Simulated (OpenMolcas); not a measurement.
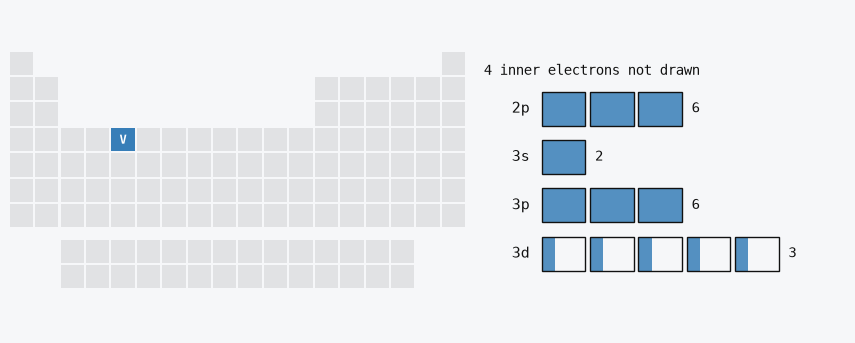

Left, the place of vanadium in the periodic table; right, the outer shells of the leading configuration of the lowest level: a box for each of the 2l + 1 orbitals, shaded by the share of the shell that is filled, with the electron count at the right.

## Run report: V²⁺, multiconfigurational calculation (part 1 of 2)

V²⁺, among 6 point charges of −1 e at 1.76 Å, octahedron (Oh), whose field is part of the energies. Computed at this level: state-averaged CASSCF, active space 3 electrons in the shell 3d, basis ANO-RCC-VTZP, DKH2 scalar Hamiltonian, spin-orbit coupling by RASSI with atomic mean-field integrals (OpenMolcas).

## Input
```
&GATEWAY
Coord
1

V 0.0 0.0 0.0
Basis=ANO-RCC-VTZP
Group=XYZ
NoMove
AngMom=0.0 0.0 0.0
AMFI
XField
3 Angstrom 0
1.760000 0.000000 0.000000 -1.000000
0.000000 1.760000 0.000000 -1.000000
0.000000 0.000000 1.760000 -1.000000
&SEWARD
&RASSCF
FileOrb=start.orb
Symmetry=1
Spin=4
nActEl=3 0 0
Inactive=3 6
Ras2=5 0
CIRoot=10 10 1
SDav=10
CIMx=300
Iter=120 100
PrWF=0.3
OrbListing=Nothing
MaxOrb=0
>>> COPY $Project.JobIph JOB001
&RASSCF
FileOrb=start.orb
Symmetry=1
Spin=2
nActEl=3 0 0
Inactive=3 6
Ras2=5 0
CIRoot=40 40 1
SDav=40
CIMx=300
Iter=120 100
PrWF=0.3
OrbListing=Nothing
MaxOrb=0
>>> COPY $Project.JobIph JOB002
&RASSI
NrOfJobIphs=2 10 40
1 2 3 4 5 6 7 8 9 10
1 2 3 4 5 6 7 8 9 10 11 12 13 14 15 16 17 18 19 20 21 22 23 24 25 26 27
28 29 30 31 32 33 34 35 36 37 38 39 40
IphNames
JOB001
JOB002
EJob
SpinOrbit
DIPRint=1.0
SOCoupling=1000.0
Subsets=2
Property=9
'ANGMOM' 1 'ANGMOM' 2 'ANGMOM' 3 'MLTPL  1' 1 'MLTPL  1' 2 'MLTPL  1' 3
'AMFI' 1 'AMFI' 2 'AMFI' 3
SOProperty=3
'ANGMOM' 1 'ANGMOM' 2 'ANGMOM' 3
```

The file start.orb holds starting orbitals from an earlier step. A driver script formed the levels outside the program, from RASSI's spin-orbit matrix and the active-space energies, averaged over the components of each term or state.

Hardware: 1 thread of Arm Neoverse V1, 24 GiB of memory available, shared host.

Command:
```bash
OMP_NUM_THREADS=1 MOLCAS_MEM=1689 MOLCAS_PROJECT=a pymolcas a.inp > a.log  # once for each step of the input, in one work folder
```

## Output (extracts)
```
--- SEWARD ---
Basis set label: V.ANO-RCC...6S5P3D2F1G.

      Electronic valence basis set:
      ------------------
      Associated Effective Charge  23.000000 au
      Associated Actual Charge     23.000000 au
      Nuclear Model: Point charge

      Shell  nPrim  nBasis  Cartesian Spherical Contaminant
         s      21       6        X
         p      15       5        X
         d      10       3                 X
         f       6       2                 X
         g       4       1                 X
                  Relativistic Douglas-Kroll-Hess integrals:
                    - DKH order of Hamiltonian: 2
                    - DKH order of Properties : 0
                  Atomic mean-field integrals
--- RASSCF ---
Wave function specifications:
      -----------------------------

      Number of closed shell electrons          18
      Number of electrons in active shells       3
      Max number of holes in RAS1 space          0
      Max nr of electrons in RAS3 space          0
      Number of inactive orbitals                9
      Number of active orbitals                  5
      Number of secondary orbitals              45
      Spin quantum number                      1.5
      State symmetry                             1
Orbital specifications:
      -----------------------

      Symmetry species                           1   2
                                                ag  au
      Frozen orbitals                            0   0
      Inactive orbitals                          3   6
      Active orbitals                            5   0
      RAS1 orbitals                              0   0
      RAS2 orbitals                              5   0
      RAS3 orbitals                              0   0
      Secondary orbitals                        22  23
      Deleted orbitals                           0   0
      Number of basis functions                 30  29
      Number of CSFs                            10
      Number of root(s) required                10
      Iter CI   SX   CI       RASSCF       Energy    max ROT     max BLB   max BLB  Level Ln srch  Step   QN
          iter iter root      energy       change     param      element    value   shift minimum  type update
 Nr of preliminary CI iterations:   1
        1   1   11    0  -950.98920036    0.00E+00   8.97E-02    6  12 2 -1.24E-01*  0.78   0.00    SX    NO
        2   1   10    0  -951.01980669   -3.06E-02* -2.95E-02    3  11 1 -5.03E-02*  0.86   0.00    SX    NO
        3   1    9    0  -951.02355844   -3.75E-03*  2.12E-02    8  16 1  1.57E-02*  0.86   0.00    SX    NO
        4   1    9    0  -951.02464824   -1.09E-03* -1.21E-02    8  16 1  8.60E-03*  0.87   0.00    SX    NO
        5   1    8    0  -951.02503398   -3.86E-04* -1.72E-02    8  16 1  5.21E-03*  0.87   2.49    LS   YES
        6   1    8    0  -951.02524952   -2.16E-04*  1.47E-03    3  11 1  2.85E-03*  0.87   1.06    QN   YES
        7   1    7    0  -951.02525768   -8.15E-06*  1.22E-03    3  11 1  4.79E-04*  0.87   1.36    QN   YES
        8   1    7    0  -951.02526037   -2.70E-06* -5.39E-04    4  13 2 -2.80E-04*  0.87   1.44    LS   YES
        9   1    7    0  -951.02526065   -2.80E-07* -3.23E-04    3  11 1 -5.14E-04*  0.87   1.00    QN   YES
       10   1    7    0  -951.02526100   -3.51E-07*  1.80E-04    3  11 1 -2.08E-04*  0.87   1.56    LS   YES
       11   1    6    0  -951.02526106   -5.20E-08*  6.85E-05    8  21 1 -4.96E-05   0.87   1.00    QN   YES
       12   1    5    0  -951.02526107   -1.31E-08* -1.82E-05    6  19 1 -1.55E-05   0.87   1.31    QN   YES
       13   1    4    0  -951.02526107   -8.82E-10  -1.16E-06    3   9 1 -2.71E-06   0.87   1.02    QN   YES
      Convergence after 13 iterations
       14   1    4    0  -951.02526107   -1.06E-11  -1.16E-06    3   9 1 -8.26E-07   0.87   1.02    QN   YES
      Natural orbitals and occupation numbers for root  1
      sym 1:   1.000000   1.000000   0.000000   1.000000   0.000000
      Natural orbitals and occupation numbers for root  2
      sym 1:   0.002347   1.000000   0.002347   0.997653   0.997653
      Natural orbitals and occupation numbers for root  3
      sym 1:   1.000000   0.108100   0.108100   0.891900   0.891900
::    RASSCF root number  1 Total energy:   -951.08496240
::    RASSCF root number  2 Total energy:   -951.05186582
::    RASSCF root number  3 Total energy:   -951.05186582
::    RASSCF root number  4 Total energy:   -951.05186582
::    RASSCF root number  5 Total energy:   -951.02698985
::    RASSCF root number  6 Total energy:   -951.02698985
::    RASSCF root number  7 Total energy:   -951.02698985
::    RASSCF root number  8 Total energy:   -950.97702710
::    RASSCF root number  9 Total energy:   -950.97702710
::    RASSCF root number 10 Total energy:   -950.97702710
--- RASSCF ---
Wave function specifications:
      -----------------------------

      Number of closed shell electrons          18
      Number of electrons in active shells       3
      Max number of holes in RAS1 space          0
      Max nr of electrons in RAS3 space          0
      Number of inactive orbitals                9
      Number of active orbitals                  5
      Number of secondary orbitals              45
      Spin quantum number                      0.5
      State symmetry                             1
Orbital specifications:
      -----------------------

      Symmetry species                           1   2
                                                ag  au
      Frozen orbitals                            0   0
      Inactive orbitals                          3   6
      Active orbitals                            5   0
      RAS1 orbitals                              0   0
      RAS2 orbitals                              5   0
      RAS3 orbitals                              0   0
      Secondary orbitals                        22  23
      Deleted orbitals                           0   0
      Number of basis functions                 30  29
      Number of CSFs                            40
      Number of root(s) required                40
      Iter CI   SX   CI       RASSCF       Energy    max ROT     max BLB   max BLB  Level Ln srch  Step   QN
          iter iter root      energy       change     param      element    value   shift minimum  type update
 Nr of preliminary CI iterations:   1
        1   1    7    0  -950.93290330    0.00E+00   1.44E-02    8  16 1 -1.01E-02*  0.85   0.00    SX    NO
        2   1    9    0  -950.93403112   -1.13E-03*  6.98E-03    4  12 2 -9.96E-03*  0.84   0.00    SX    NO
        3   1    9    0  -950.93437993   -3.49E-04*  4.80E-03    4  12 2 -3.87E-03*  0.84   0.00    SX    NO
        4   1    8    0  -950.93451212   -1.32E-04*  3.01E-03    4  12 2 -2.57E-03*  0.83   0.00    SX    NO
        5   1    8    0  -950.93456390   -5.18E-05*  4.42E-03    4  12 2 -1.50E-03*  0.83   2.50    LS   YES
        6   1    7    0  -950.93459689   -3.30E-05*  7.85E-04    4  15 2 -2.20E-04*  0.83   1.14    QN   YES
        7   1    7    0  -950.93459788   -9.84E-07*  2.51E-04    8  16 1  1.64E-04*  0.83   1.25    QN   YES
        8   1    5    0  -950.93459807   -1.98E-07* -1.51E-04    8  16 1  7.55E-05   0.83   1.60    LS   YES
        9   1    6    0  -950.93459811   -3.25E-08* -1.02E-04    8  21 1  5.95E-05   0.83   1.00    QN   YES
       10   1    5    0  -950.93459814   -3.37E-08*  5.42E-05    8  21 1  2.97E-05   0.83   1.51    QN   YES
       11   1    5    0  -950.93459815   -5.67E-09   5.69E-06    3  11 1  6.13E-06   0.83   1.06    QN   YES
      Convergence after 11 iterations
       12   1    5    0  -950.93459815   -1.65E-10   5.69E-06    3  11 1  1.89E-06   0.83   1.06    QN   YES
      Natural orbitals and occupation numbers for root  1
      sym 1:   0.062863   0.952822   0.021814   0.951444   1.011057
      Natural orbitals and occupation numbers for root  2
      sym 1:   0.021814   0.990727   0.062863   0.992105   0.932492
      Natural orbitals and occupation numbers for root  3
      sym 1:   0.087381   0.981752   0.027890   0.981744   0.921233
::    RASSCF root number  1 Total energy:   -951.01307518
::    RASSCF root number  2 Total energy:   -951.01307518
::    RASSCF root number  3 Total energy:   -951.00970247
::    RASSCF root number  4 Total energy:   -951.00970246
::    RASSCF root number  5 Total energy:   -951.00970246
::    RASSCF root number  6 Total energy:   -950.99158668
::    RASSCF root number  7 Total energy:   -950.98940277
::    RASSCF root number  8 Total energy:   -950.98940277
::    RASSCF root number  9 Total energy:   -950.98940277
::    RASSCF root number 10 Total energy:   -950.97572351
::    RASSCF root number 11 Total energy:   -950.97572350
::    RASSCF root number 12 Total energy:   -950.97572350
::    RASSCF root number 13 Total energy:   -950.97478114
::    RASSCF root number 14 Total energy:   -950.97478114
::    RASSCF root number 15 Total energy:   -950.97478114
::    RASSCF root number 16 Total energy:   -950.96848654
::    RASSCF root number 17 Total energy:   -950.96848653
::    RASSCF root number 18 Total energy:   -950.95101971
::    RASSCF root number 19 Total energy:   -950.95101971
::    RASSCF root number 20 Total energy:   -950.95101971
::    RASSCF root number 21 Total energy:   -950.93760189
::    RASSCF root number 22 Total energy:   -950.93760189
::    RASSCF root number 23 Total energy:   -950.93760189
::    RASSCF root number 24 Total energy:   -950.93091714
::    RASSCF root number 25 Total energy:   -950.93091714
::    RASSCF root number 26 Total energy:   -950.93091714
::    RASSCF root number 27 Total energy:   -950.90928694
::    RASSCF root number 28 Total energy:   -950.90572527
::    RASSCF root number 29 Total energy:   -950.90572526
::    RASSCF root number 30 Total energy:   -950.90473930
```

(Continued in part 2.) Outcome of the run: converged.

Run time: the OpenMolcas run behind this took 12 s (wall time) on one thread of Arm Neoverse V1. The machine was shared with other jobs, which can slow a run.
